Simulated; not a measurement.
# The substitutional impurity Si_Cd in CdS (F-43m) at charge +2, part 2 of 2

Aim: the structure, spin and electronic states of Si_Cd in CdS (F-43m) with charge +2. The model is a cell of 54 host atoms with 1 Cd taken out and 1 Si put in.

Plane-wave PAW DFT, r2SCAN; relaxation and single points of a defect supercell at fixed charge in a uniform background.

So far: Starting point; Relaxation, r2SCAN.

### Step 3. Single point

Level of this step: plane-wave PAW DFT, r2SCAN; single point of a charged defect supercell on the structure relaxed with r2SCAN; PAW set soft_1.

The relaxed structure is kept and the sampling changed to a 2×2×2 shifted mesh. This run also reports how far each state near the gap is spread.

The sampling is now a 2×2×2 shifted mesh.

Input file qp2.point/input.yaml:

```yaml
crystal:
  checkpoint: "../qp2.relax.run"
  host: checkpoint
total_charge: 2
basis:
  ecutwfc: 500
  xc_grid: 2
hamiltonian:
  xc: r2scan
  pseudopotentials: { kind: paw, paw: { folder: soft_1 } }
kpoints:
  mp_grid: { grid: [2, 2, 2], shift: [0.5, 0.5, 0.5] }
scf:
  occupations: { method: fermi_dirac, width: 0.01 }
  max_iter: 60
output:
  forces: true
  eigenvalues: true
  charged_corrections:
    epsilon: 6.49
    static_epsilon: 10.34
    defect_position: [0.666667, 0.333333, 0.666667]
  eigenstates: { localisation: true }
  populations: true
checkpoint:
  read: "../qp2.relax.run"
  write: "../qp2.point.run"
  compress: false
  write_wavefunctions: false
  write_every: 100000
```

Launch:

```bash
> dft run input.yaml --threads 4 --pin off --max-ram 15073MiB --backend cpu --events-out ev --progress --plain --runs-dir out
```

Numbers of over 12 decimals in the logs are rounded to 6 here.

Output:

```text
[...]
crystal.checkpoint: the structure is that of <dir>, a `relax` run, at its step 7: its result, under r2scan at a charge of 2 e; 54 atoms read, 0 with a starting moment; crystal.structure_sha256 for this input is
[...]
Crystal: 54 atoms, lattice volume = 1371.338 Å³
Basis set: ecut = 500 eV, 34717 PW (Γ), exchange–correlation on 192×192×192 points (8 copies of the dense FFT grid, shifted against one another)
Bands: 411, of which v1, the nominal top of the filled ones, is band 342 counted from 1 (341 counted from 0)
Symmetry: 1 space group operations
[...]
k-points: 4 of 8 (time reversal used)
[...]
Stability of the state it starts from, as read at its close in the unpolarized treatment: not read negative (Ritz values of 1 − χ₀K, real part plus size of imaginary part, from 0.98 to 2.2, by its mixing steps under no symmetry)
[...]
SCF iter   7: F=-240127.826713 eV  HF=-240127.826713 eV  |F-HF|=2.18e-8  |Δ(HF+E_count)|=  8.73e-10  Δρ=1.82e-6  dr2=3.97e-8  dr2_τ=2.33e-9  ethr=1.46e-11  ⟨swp⟩=14.2  Hψ=9579  notcnv=0
SCF 1 converged in 7 iterations: F = -240127.826713 eV  dr2 = 3.97e-8
[...]
SCF converged after 7 iterations
Free energy (F): -240127.826713 eV
[...]
Internal energy: -240127.826713 eV  (E = F + TS)
E sigma→0 (E₀):  -240127.826713 eV
Fermi energy:    7.073869 eV
[...]
--- Forces (eV/Å), atoms counted from 1 ---
  atom   1  Cd     0.02725298     0.01928549     0.02734706
  atom   2  S     -0.02884586    -0.02498840    -0.02849640
  [... 8 atoms left out ...]
  atom  11  Cd     0.02473870     0.02334152     0.02398606
  [... 10 atoms left out ...]
  atom  22  S     -0.08513113    -0.08436360    -0.08560332
  [... 1 atom left out ...]
  atom  24  S      0.03336502     0.03505328    -0.05792672
  atom  25  Cd     0.01825480     0.02766298     0.02465835
  [... 2 atoms left out ...]
  atom  28  S      0.03349949    -0.05594503     0.03391844
  [... 6 atoms left out ...]
  atom  35  Cd     0.01960136     0.02366075     0.02910156
  [... 4 atoms left out ...]
  atom  40  S     -0.05748619     0.03519887     0.03327404
  [... 2 atoms left out ...]
  atom  43  Cd     0.02443136     0.02379242     0.02473312
  [... 3 atoms left out ...]
  atom  47  Si     0.00505374     0.00126495     0.00591385
  [... 5 atoms left out ...]
  atom  53  Cd     0.02523852     0.02438496     0.02536773
  [... 1 atom left out ...]
  max |Σ_I F_I| component: 2.05e-3 eV/Å
--- Charged-cell corrections in eV (Makov–Payne, q = +2.000 e, ε = 6.490 of the electrons, 10.340 with the ions) ---
[...]
E_corr1          = +1.153618  (monopole, q²α_M/2εL)
  F Makov-Payne    = n/a  (the rows are of the electrons' constant alone; dft place-levels tells what screens the charge)
[...]
--- Band table (eV) ---
[...]
[... further k-points left out ...]
--- Löwdin populations: 54 sites ---
  site symbol       q [e]
     0     Cd     18.6922
     1      S      7.0833
  [... 8 atoms left out ...]
    10     Cd     18.7039
  [... 10 atoms left out ...]
    21      S      6.6970
  [... 1 atom left out ...]
    23      S      6.6977
    24     Cd     18.7047
  [... 2 atoms left out ...]
    27      S      6.6978
  [... 6 atoms left out ...]
    34     Cd     18.7047
  [... 4 atoms left out ...]
    39      S      6.6977
  [... 2 atoms left out ...]
    42     Cd     18.7039
  [... 3 atoms left out ...]
    46     Si      3.2612
  [... 5 atoms left out ...]
    52     Cd     18.7039
  [... 1 atom left out ...]
  spilling = 0.006986 (of n_electrons = 684.000000)
```

It took 3.7 min on 4 threads of Arm Neoverse V2, shared host; peak memory 11 GiB; 14 min of CPU time.

Under r2SCAN at a 2×2×2 shifted mesh the largest force component on this structure is 0.09 eV/Å.

From eigenstates.tsv, first k-point; energies on the run's zero. The participation number counts the atoms that a state is spread over, of 54; bands count from 0.

```
spin  band  energy (eV)  occupation  participation  largest share on  share
both   336        5.653        2.00           29.1                S8   0.05
both   337        5.705        2.00           26.8               S14   0.09
both   338        5.773        2.00           32.5               S14   0.07
both   339        5.774        2.00           32.5               S14   0.07
both   340        6.117        2.00           28.9               S18   0.07
both   341        6.117        2.00           28.9                S8   0.07
both   342        8.024        0.00           48.3              Si47   0.03
both   343        9.033        0.00           37.1              Si47   0.08
both   344        9.349        0.00           30.3              Si47   0.09
both   345        9.366        0.00           25.7              Si47   0.08
both   346        9.367        0.00           25.8              Si47   0.08
```

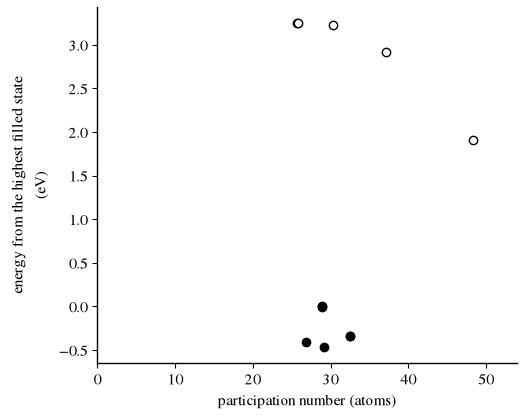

States next to the filling edge at the first k-point: energy against spread. Filled marks are occupied, open marks empty.

Under r2SCAN at the first k-point of a 2×2×2 shifted mesh, the highest filled state is spread over 29 of 54 atoms, and the lowest empty one, 1.91 eV above it, is spread over 48 of 54 atoms.

Löwdin populations of the atoms near the centre, and their excess over far atoms of the same element, which can also hold differences between inequivalent host sites (the log counts sites from 0):

```
atom  distance from the centre (Å)  electrons  excess
Si47                          0.01      3.261       -
 S22                          2.17      6.697  -0.389
 S28                          2.17      6.698  -0.388
 S24                          2.17      6.698  -0.388
 S40                          2.18      6.698  -0.388
Cd53                          4.15     18.704   0.009
Cd43                          4.15     18.704   0.009
Cd11                          4.16     18.704   0.009
```

From the caveats of place-levels on the r2SCAN run of this state at a 2×2×2 shifted mesh, each cut to its opening words:

- charge +2: it parts from the run at its places by a charge that spreads by about 2.9 Å along one vector (1.8 Å or more is wide), by its potential at epsilon 6.49, taken [...]
- charge +2: its alignment with the host at atomic sites is doubtful: the mean over the far sites moves by -0.1306 eV from their farther parts to their nearer, more than [...]

### Step 4. Outcome

- charge: +2
- total moment: none, the run has no spin polarisation
- energy gained in the first finished relaxation of this state as set up: 3.32 eV, from the randomly displaced start
- largest displacement from the ideal sites: 0.39 Å
- neighbours of Si47: S 2.17, S 2.18, S 2.18, S 2.18, Cd 4.15, Cd 4.15, Cd 4.15, Cd 4.18, Cd 4.18, Cd 4.18, Cd 4.18, Cd 4.18, Cd 4.18, Cd 4.19 Å
- move of Si47 off its site: 0.01 Å
- highest filled state at the first k-point: spread over 29 of 54 atoms
- lowest empty state at the first k-point: 1.91 eV above it, spread over 48 of 54 atoms

In words: At charge +2 the cell relaxes by 3.32 eV from its start (a figure that depends in part on that start) in its first finished relaxation; after the last one (r2SCAN) atoms stand up to 0.39 Å from the ideal sites; at the first k-point the highest filled state is spread over 29 of 54 atoms and the lowest empty one lies 1.91 eV above it. place-levels (r2SCAN) holds charge +2 at 0 μB, and puts (+2/+1) at 1.56 eV (with band filling) (no change of the lowest state) above the valence top, with a gap of 1.54 eV. The energy fell by 3.324 eV from the randomly displaced start; against the sites as typed, S22 ends farthest off, by 0.39 Å, once the mean shift is taken out. Against a neutral run at the same places, place-levels reads the difference in charge as wide (2.87 Å where it is widest against the cell, wide from 1.76 Å); the carrier so read can be that of either run. Limits: r2SCAN makes the gap too small and tends to spread out bound carriers; spin–orbit coupling, which can matter with heavy atoms, is left out.

[Logs are printed without paths, hosts, clocks, repeated set-up lines and the standing remarks that a program may print on its own settings, such as how far it seeks lower states.]

[Hosts, paths, dates, database ids (printed as entryN), source tags and the programs' standing remarks are cut or masked in the printed files.]

[A defect's name tells the site on which it was built; relaxed atoms can leave that site.]

[For some hosts the program warned that the k-mesh of the response run may be too coarse for force constants and the static dielectric constant; such warnings are not shown here.]
